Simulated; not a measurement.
# Hf on the Ba site in BaO: how the atoms around it move

Hf on the Ba site in BaO, a crystal with space group Fm3̄m: neutral, in a supercell of 54 atoms. The atoms were relaxed with r²SCAN.

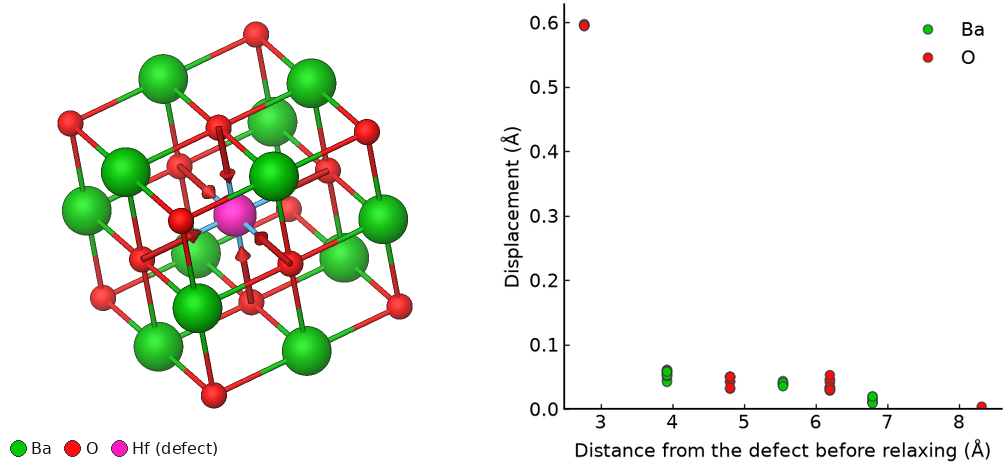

Left: the surroundings of the defect before relaxing, with arrows 3 times as long as the displacements. Right: how far each other atom moves.

The nearest neighbours of the Hf atom are six O. Their distance from it shrinks from 2.77 to 2.18 Å on average. The largest displacement of another atom is 0.60 Å; beyond 5.9 Å, half the shortest distance between a defect and its periodic image, no atom moves by more than 0.06 Å.

Run time: 11 min on 4 threads of Arm Neoverse V1, shared host (relaxation of atoms, r2SCAN, Ba26HfO27, 54 atoms, k-mesh 1×1×1, cutoff 500 eV).
